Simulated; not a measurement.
# SiC (F-43m): Nb in place of Si, part 2 of 3

Aim: put Nb in place of Si into a supercell of SiC (F-43m) with 32 atoms, relax the atoms and find what it costs and how the neighbours respond, in several charge states.

DFT PBE, scalar-relativistic, plane waves, PAW.

## 6. The log goes on: Nb_Si, charge +0, atoms relaxed at the host's cell

Output, continued:

```text
SCF iter   5: F=—  HF=-18107.696989 eV  |F-HF|=—  |Δ(HF+E_count)|=   9.84e-5  Δρ=1.59e-5 (↑1.59e-5 ↓1.12e-5)  dr2=1.18e-6  dr2_m=3.41e-7  M=1.000 μB ∫|m|=1.080 μB  β_m=0.89  ethr=1.45e-8  ⟨swp⟩=2.0  Hψ=570  notcnv=0  defer=106
SCF iter   6: F=—  HF=-18107.696990 eV  |F-HF|=—  |Δ(HF+E_count)|=   6.66e-7  Δρ=6.34e-6 (↑6.34e-6 ↓4.64e-6)  dr2=4.13e-7  dr2_m=5.55e-9  M=1.000 μB ∫|m|=1.081 μB  β_m=0.79  ethr=8.60e-10  ⟨swp⟩=2.0  Hψ=573  notcnv=0  defer=106
iter 7 did not close the SCF: its close was put off for a magnetic moment that had not settled (scf_convergence_deferred on its scf_iter line)
SCF iter   7: F=-18107.696989 eV  HF=-18107.696989 eV  |F-HF|=4.72e-9  |Δ(HF+E_count)|=   8.40e-8  Δρ=1.81e-6 (↑1.81e-6 ↓1.02e-6)  dr2=2.25e-8  dr2_m=2.93e-9  M=1.000 μB ∫|m|=1.081 μB  β_m=0.90  ethr=7.30e-11  ⟨swp⟩=12.5  Hψ=3053  notcnv=0
SCF iter   8: F=-18107.696989 eV  HF=-18107.696989 eV  |F-HF|=4.37e-11  |Δ(HF+E_count)|=   5.04e-9  Δρ=1.85e-7 (↑1.82e-7 ↓1.85e-7)  dr2=4.20e-10  dr2_m=2.04e-11  M=1.000 μB ∫|m|=1.081 μB  ethr=1.65e-11  ⟨swp⟩=5.0  Hψ=1977  notcnv=0
SCF 4 converged in 8 iterations: F = -18107.696989 eV  dr2 = 4.20e-10
relax step   4: F+E_penalty+E_count = -18107.69698945 eV  Δ(F+E_penalty+E_count) = -9.222e-3 eV  max|allowed force component| = 6.945e-3 eV/Å  Δτ_max = 0.0066 Å  (8 SCF iters, accepted)
SCF converged after 8 iterations
Magnetization: 1.0000 μB (69.0000 up, 68.0000 down)
Absolute magnetization: 1.0827 μB (∫|ρ↑−ρ↓|, with the PAW one-centre terms)
Spin contamination: 0.0039 ħ² per cell (⟨S²⟩ above its minimum at these occupations)
Per-site moments (μB) at R_I (Å): [(0.2531772407041683, 0.8454012200592143), (0.005020507314243499, 0.7740031983795497), (0.005020507314243474, 0.7740031983795498), (0.00502050731424353, 0.7740031983795497), (0.005020507314243519, 0.7740031983795499), (0.002352200936091087, 0.7770094675785709), (0.0050205073142435335, 0.77400319837955), (0.0050205073142434165, 0.7740031983795503), (0.0023522009360910467, 0.7770094675785709), (0.0050205073142434884, 0.7740031983795497), (0.0023522009360910207, 0.7770094675785709), (0.005020507314243498, 0.7740031983795497), (0.005020507314243467, 0.7740031983795495), (0.005020507314243481, 0.7740031983795502), (0.005020507314243515, 0.7740031983795502), (0.0050205073142435145, 0.7740031983795499), (-0.004700163412068326, 0.7740031983795497), (0.00016509866467309095, 0.7770094675785709), (0.00016509866467313706, 0.7770094675785711), (0.0001650986646731069, 0.777009467578571), (0.00016509866467310505, 0.7770094675785709), (0.00016509866467305973, 0.7770094675785709), (0.0001650986646731089, 0.7770094675785709), (-0.004700163412068412, 0.7740031983795495), (0.00016509866467304018, 0.7770094675785709), (-0.004700163412068368, 0.7740031983795497), (0.0001650986646730964, 0.7770094675785709), (0.00016509866467309399, 0.7770094675785709), (0.00016509866467313963, 0.7770094675785709), (0.00016509866467304514, 0.7770094675785713), (0.00016509866467303034, 0.7770094675785711), (-0.00470016341206839, 0.7740031983795499)]
Free energy (F): -18107.696989 eV
Harris-Foulkes:  -18107.696989 eV  (|F-HF|=4.37e-11)
Internal energy: -18107.693133 eV  (E = F + TS)
E sigma→0 (E₀):  -18107.695061 eV
Entropy (-TS):   -0.003857 eV (-0.121 meV/atom)
Fermi energy:    11.769261 eV
--- Per-component energies (eV) ---
  E_band       = 322.225072
  E_kinetic    = 2525.570688
  E_local      = -2847.219186  (includes V_loc(G=0)·N_el)
  E_nonlocal   = 924.711373
  E_hartree    = 943.306099
  E_xc         = -1807.633073
  E_vxc        = -1915.051594  (∫ρ·V_xc dr)
  E_paw        = -12353.700770  (= ΣΔE_a)
  E_vpaw       = -252.399051  (= ΣTr[D̂ρ^β])
  E_aug_tail   = 0.000189  (compensation charges beyond the density's cutoff)
  E_ewald      = -5492.728452
  E_smearing   = -0.003857  (= −TS)
  E_closure    = 0.000000  (closes the sum)
  Σ components = -18107.696989   (vs F -18107.696989, Δ=0.00e0)
--- Forces (eV/Å), atoms counted from 1 ---
  atom   1  Nb     0.00000000    -0.00000000    -0.00000000
  atom   2  Si    -0.00095247    -0.00095247    -0.00694461
  atom   3  Si     0.00095247     0.00694461    -0.00095247
  atom   4  Si    -0.00694461    -0.00095247    -0.00095247
  atom   5  Si     0.00095247    -0.00694461     0.00095247
  atom   6  Si     0.00000000    -0.00000000     0.00000000
  atom   7  Si     0.00095247     0.00095247    -0.00694461
  atom   8  Si    -0.00095247     0.00694461     0.00095247
  atom   9  Si     0.00000000    -0.00000000    -0.00000000
  atom  10  Si    -0.00095247     0.00095247     0.00694461
  atom  11  Si     0.00000000     0.00000000     0.00000000
  atom  12  Si     0.00095247    -0.00095247     0.00694461
  atom  13  Si     0.00694461    -0.00095247     0.00095247
  atom  14  Si     0.00694461     0.00095247    -0.00095247
  atom  15  Si    -0.00095247    -0.00694461    -0.00095247
  atom  16  Si    -0.00694461     0.00095247     0.00095247
  atom  17  C     -0.00228533     0.00228533     0.00228533
  atom  18  C     -0.00681933    -0.00360874    -0.00681933
  atom  19  C     -0.00681933     0.00360874     0.00681933
  atom  20  C     -0.00360874     0.00681933     0.00681933
  atom  21  C      0.00360874    -0.00681933     0.00681933
  atom  22  C      0.00681933    -0.00681933     0.00360874
  atom  23  C      0.00360874     0.00681933    -0.00681933
  atom  24  C      0.00228533     0.00228533    -0.00228533
  atom  25  C      0.00681933     0.00360874    -0.00681933
  atom  26  C      0.00228533    -0.00228533     0.00228533
  atom  27  C     -0.00360874    -0.00681933    -0.00681933
  atom  28  C     -0.00681933     0.00681933     0.00360874
  atom  29  C      0.00681933    -0.00360874     0.00681933
  atom  30  C      0.00681933     0.00681933    -0.00360874
  atom  31  C     -0.00681933    -0.00681933    -0.00360874
  atom  32  C     -0.00228533    -0.00228533    -0.00228533
  max |Σ_I F_I| component: 8.67e-18 eV/Å
--- Band table (eV) ---
  k-point 0 ↑: bands = ["-44.1656", "-20.4500", "-20.4500", "-20.4500", "-4.3083", "-4.3083", "-4.3083", "-3.8612", "-1.6262", "-1.6262", "-1.6262", "-1.6155", "-1.6155", "-1.6155", "-1.6083", "-1.6083", "-1.3525", "-1.3525", "-1.3525", "-0.5776", "2.6879", "2.6879", "2.7118", "2.7118", "2.7118", "2.7196", "2.7196", "2.7196", "3.0965", "3.0965", "3.0965", "4.3980", "5.3588", "5.3588", "5.3588", "5.5950", "5.6095", "5.6095", "5.7599", "5.7599", "5.7599", "5.8362", "5.8362", "5.8362", "6.3978", "6.3978", "6.3978", "7.3678", "7.3678", "7.4083", "7.4083", "7.4083", "7.4670", "7.5603", "7.5603", "7.5603", "8.0012", "8.0012", "8.0012", "8.1135", "9.0927", "9.0927", "9.0927", "9.0962", "9.0962", "9.1709", "9.1709", "9.1709", "11.6493", "11.6493", "12.7298", "12.7298", "12.7298", "13.4449", "13.4449", "13.4449", "13.5681", "13.5681", "13.5681", "13.9846", "14.5160", "14.5160", "15.4711", "15.4711", "15.4711", "16.3618", "16.5450", "16.5450", "16.5450", "17.5830", "17.5830", "17.5830", "17.6229", "17.6229", "17.6229", "17.6741", "17.6741", "17.8370", "17.8370", "17.8370", "18.4794"]
  k-point 1 ↑: bands = ["-44.1656", "-20.4500", "-20.4500", "-20.4500", "-4.9973", "-3.5811", "-3.5150", "-3.5150", "-3.1563", "-2.3186", "-2.1979", "-2.1979", "-2.0992", "-1.6939", "-1.1139", "-1.0799", "-1.0799", "-0.5701", "-0.3352", "-0.3352", "2.2567", "2.2812", "2.3375", "2.3375", "2.4760", "2.6418", "2.9425", "3.0866", "3.0866", "3.6325", "4.3193", "4.4354", "4.6834", "4.6834", "4.9913", "5.2759", "5.2976", "5.2976", "5.6887", "5.7048", "5.9849", "5.9849", "6.3413", "6.7269", "6.7269", "6.8379", "6.9445", "6.9562", "6.9562", "7.0551", "7.1760", "7.1760", "7.2132", "7.6072", "7.6072", "7.6252", "8.2415", "8.3953", "8.5123", "8.5123", "8.5589", "8.5972", "8.6278", "8.7872", "8.7872", "8.9549", "9.2789", "9.2789", "11.7632", "12.0140", "12.0819", "12.3877", "12.3877", "13.5389", "13.9675", "13.9675", "14.9207", "14.9225", "15.0139", "15.0882", "15.1964", "15.1964", "15.2136", "15.5008", "15.5008", "15.8878", "16.2525", "16.2661", "16.5298", "16.5298", "16.5398", "16.8903", "17.0682", "17.1294", "17.1294", "17.3235", "17.4209", "17.4897", "17.4897", "17.5610", "17.7262"]
  k-point 0 ↓: bands = ["-43.8705", "-20.1140", "-20.1140", "-20.1140", "-4.2882", "-4.2882", "-4.2882", "-3.8335", "-1.6141", "-1.6141", "-1.6141", "-1.6041", "-1.6041", "-1.6041", "-1.5946", "-1.5946", "-1.3336", "-1.3336", "-1.3336", "-0.5597", "2.7204", "2.7204", "2.7353", "2.7353", "2.7353", "2.7445", "2.7445", "2.7445", "3.1250", "3.1250", "3.1250", "4.4411", "5.3895", "5.3895", "5.3895", "5.6142", "5.6743", "5.6743", "5.7783", "5.7783", "5.7783", "5.8549", "5.8549", "5.8549", "6.4174", "6.4174", "6.4174", "7.3930", "7.3930", "7.4190", "7.4190", "7.4190", "7.4776", "7.5700", "7.5700", "7.5700", "8.0470", "8.0470", "8.0470", "8.1847", "9.1142", "9.1142", "9.1302", "9.1302", "9.1302", "9.1751", "9.1751", "9.1751", "12.0508", "12.0508", "12.8582", "12.8582", "12.8582", "13.5091", "13.5091", "13.5091", "13.6396", "13.6396", "13.6396", "14.0506", "14.6875", "14.6875", "15.5338", "15.5338", "15.5338", "16.4180", "16.6026", "16.6026", "16.6026", "17.6167", "17.6167", "17.6167", "17.6566", "17.6566", "17.6566", "17.7049", "17.7049", "17.8629", "17.8629", "17.8629", "18.5217"]
  k-point 1 ↓: bands = ["-43.8705", "-20.1140", "-20.1140", "-20.1140", "-4.9745", "-3.5645", "-3.4938", "-3.4938", "-3.1357", "-2.3012", "-2.1823", "-2.1823", "-2.0843", "-1.6727", "-1.1059", "-1.0676", "-1.0676", "-0.5551", "-0.3258", "-0.3258", "2.2855", "2.3073", "2.3685", "2.3685", "2.5071", "2.6655", "2.9659", "3.1105", "3.1105", "3.6582", "4.3639", "4.4746", "4.7097", "4.7097", "5.0114", "5.2955", "5.3258", "5.3258", "5.7162", "5.7379", "6.0123", "6.0123", "6.3958", "6.7572", "6.7572", "6.8588", "6.9621", "6.9695", "6.9695", "7.0825", "7.1914", "7.1914", "7.2394", "7.6320", "7.6320", "7.6681", "8.2990", "8.4446", "8.5238", "8.5238", "8.5666", "8.6158", "8.6374", "8.8105", "8.8105", "9.0002", "9.3040", "9.3040", "11.9239", "12.4078", "12.5008", "12.5008", "12.5372", "13.6598", "14.0669", "14.0669", "14.9734", "14.9874", "15.0755", "15.1534", "15.2641", "15.2641", "15.2704", "15.5522", "15.5522", "15.9315", "16.2938", "16.3280", "16.5702", "16.5861", "16.5861", "16.9344", "17.1271", "17.1751", "17.1751", "17.3630", "17.4457", "17.5364", "17.5364", "17.6065", "17.7978"]
--- Relaxed structure (4 steps of the walk, 4 accepted, 0 SCFs on fresh bases) ---
  F+E_penalty+E_count = -18107.69698945 eV   max|allowed force component| = 6.945e-3 eV/Å
  atoms:
    - { symbol: Nb, position: [0.25, 0.75, 0.25] }
    - { symbol: Si, position: [-0.002298879202163054, 0.7500000000000001, 0.5027311582493597] }
    - { symbol: Si, position: [0.5027311582493595, 0.4977011207978369, 0.25] }
    - { symbol: Si, position: [0.25, 0.4977011207978369, 0.5027311582493595] }
    - { symbol: Si, position: [-0.002731158249359572, 0.49726884175064034, 0.7449699625484772] }
    - { symbol: Si, position: [0.75, 0.75, 0.75] }
    - { symbol: Si, position: [0.5027311582493597, 0.7500000000000001, -0.002298879202163054] }
    - { symbol: Si, position: [-0.002298879202163054, 0.002731158249359586, 0.25] }
    - { symbol: Si, position: [0.75, 0.25, 0.25] }
    - { symbol: Si, position: [0.5022988792021631, 0.25503003745152264, 0.5022988792021631] }
    - { symbol: Si, position: [0.25, 0.25, 0.75] }
    - { symbol: Si, position: [-0.002731158249359572, 0.24496996254847736, -0.002731158249359572] }
    - { symbol: Si, position: [0.7449699625484772, 0.49726884175064034, -0.002731158249359572] }
    - { symbol: Si, position: [0.7550300374515228, 0.0022988792021630677, 0.5022988792021632] }
    - { symbol: Si, position: [0.5022988792021632, 0.0022988792021630677, 0.7550300374515228] }
    - { symbol: Si, position: [0.25, 0.002731158249359586, -0.002298879202163054] }
    - { symbol: C, position: [0.24999999999999997, 0.4798335883413315, 0.24999999999999997] }
    - { symbol: C, position: [-0.001247752311137336, 0.49875224768886267, 0.4974169334659383] }
    - { symbol: C, position: [0.5012477523111373, 0.24866468577707562, 0.24999999999999994] }
    - { symbol: C, position: [0.24999999999999994, 0.24866468577707562, 0.5012477523111373] }
    - { symbol: C, position: [0.0025830665340616232, 0.2513353142229243, 0.7513353142229243] }
    - { symbol: C, position: [0.7513353142229243, 0.5025830665340616, 0.7513353142229243] }
    - { symbol: C, position: [0.4974169334659383, 0.49875224768886267, -0.0012477523111373361] }
    - { symbol: C, position: [0.9798335883413314, 0.7499999999999999, 0.24999999999999997] }
    - { symbol: C, position: [0.7486646857770756, 0.0012477523111373012, 0.24999999999999997] }
    - { symbol: C, position: [0.5201664116586685, 0.020166411658668462, 0.5201664116586685] }
    - { symbol: C, position: [0.24999999999999997, 0.0012477523111373012, 0.7486646857770756] }
    - { symbol: C, position: [-0.0012477523111373364, -0.002583066534061689, -0.0012477523111373364] }
    - { symbol: C, position: [0.7513353142229243, 0.2513353142229243, 0.0025830665340616232] }
    - { symbol: C, position: [0.7486646857770756, 0.75, 0.5012477523111373] }
    - { symbol: C, position: [0.5012477523111373, 0.75, 0.7486646857770756] }
    - { symbol: C, position: [0.25000000000000006, 0.75, -0.020166411658668504] }
--- Löwdin populations: 32 sites ---
  site symbol       q [e]    m [muB]
     0     Nb     12.1046     0.5730
     1     Si      2.9566     0.0236
     2     Si      2.9566     0.0236
     3     Si      2.9566     0.0236
     4     Si      2.9566     0.0236
     5     Si      2.9521     0.0150
     6     Si      2.9566     0.0236
     7     Si      2.9566     0.0236
     8     Si      2.9521     0.0150
     9     Si      2.9566     0.0236
    10     Si      2.9521     0.0150
    11     Si      2.9566     0.0236
    12     Si      2.9566     0.0236
    13     Si      2.9566     0.0236
    14     Si      2.9566     0.0236
    15     Si      2.9566     0.0236
    16      C      4.9081    -0.0050
    17      C      4.9701     0.0030
    18      C      4.9701     0.0030
    19      C      4.9701     0.0030
    20      C      4.9701     0.0030
    21      C      4.9701     0.0030
    22      C      4.9701     0.0030
    23      C      4.9081    -0.0050
    24      C      4.9701     0.0030
    25      C      4.9081    -0.0050
    26      C      4.9701     0.0030
    27      C      4.9701     0.0030
    28      C      4.9701     0.0030
    29      C      4.9701     0.0030
    30      C      4.9701     0.0030
    31      C      4.9081    -0.0050
  spilling = 0.009391 (of n_electrons = 137.000000)
```

Wall time 20 s (8 threads of Arm Neoverse V2, shared host); peak memory 1 GiB.

Step by step:

```csv
step,energy from step 1 (eV/cell),largest force component (eV/Å)
1,0.0000,2.6202
2,-1.2579,0.5775
3,-1.3323,0.1042
4,-1.3416,0.0069
```

Step 1 is the start.

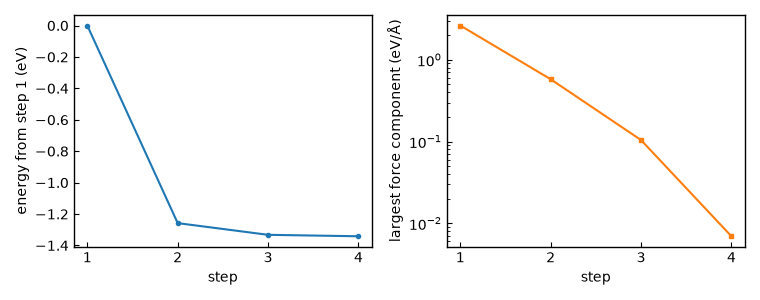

Energy and largest force along the relaxation.

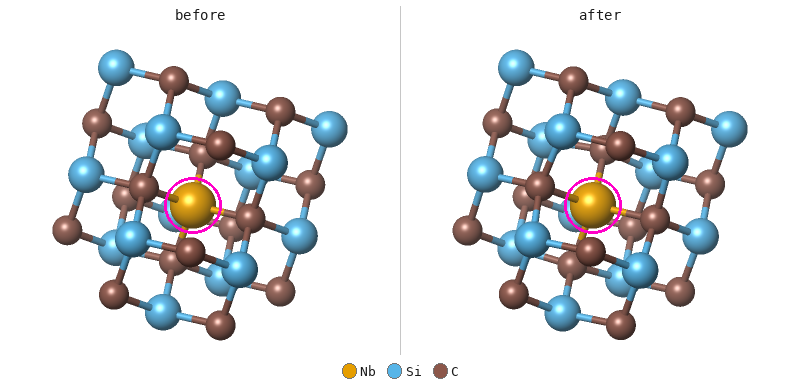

Before and after, at one scale. Each atom of the cell is drawn once, at one copy chosen for all pictures, so bonds across the cell's faces may be missing.

The largest move, 0.15 Å, is shared by several atoms, C24 among them.

Result: free energy -18107.697 eV, no gap on the mesh, cell moment 1.00 μB.

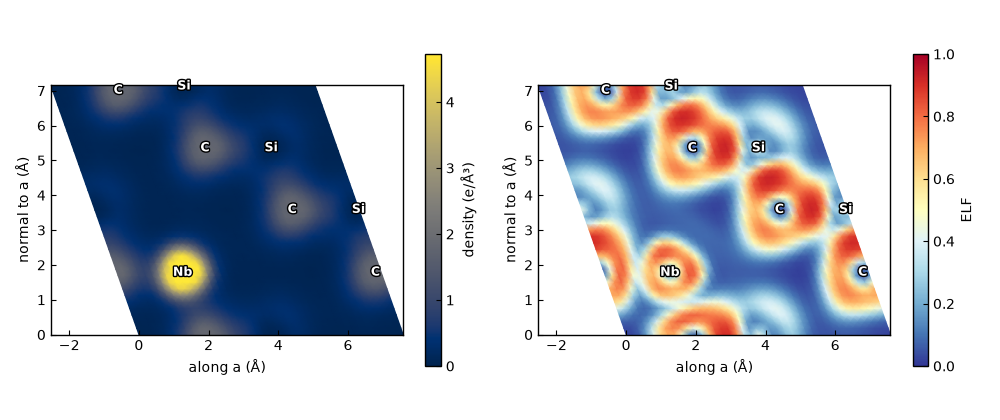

Density (left) and ELF (right) in a lattice plane of the grid's cell (edges 7.59 and 7.59 Å, at 0.750 of the third edge), which holds Nb and Si and C. Only atoms in the plane are labelled; the density scale stops at 4.73 e/Å³. Both are smooth fields of the valence electrons: close to the nuclei they are not physical.

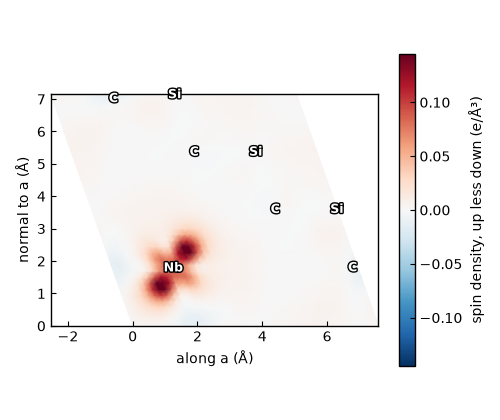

Spin density in a lattice plane of the grid's cell (edges 7.59 and 7.59 Å, at 0.750 of the third edge), which holds Nb and Si and C.

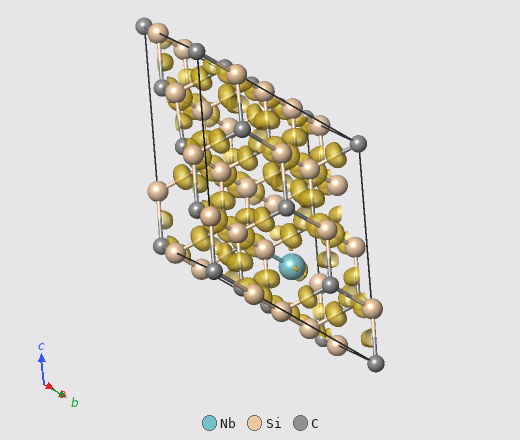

Surface of ELF = 0.85, drawn in one cell.

Outside the cores ELF peaks at 0.93 on the C–Si line, 0.9 Å from C; 0.83 in the shell around C, 0.6 Å from C.

(Continued in part 3 of 3.)
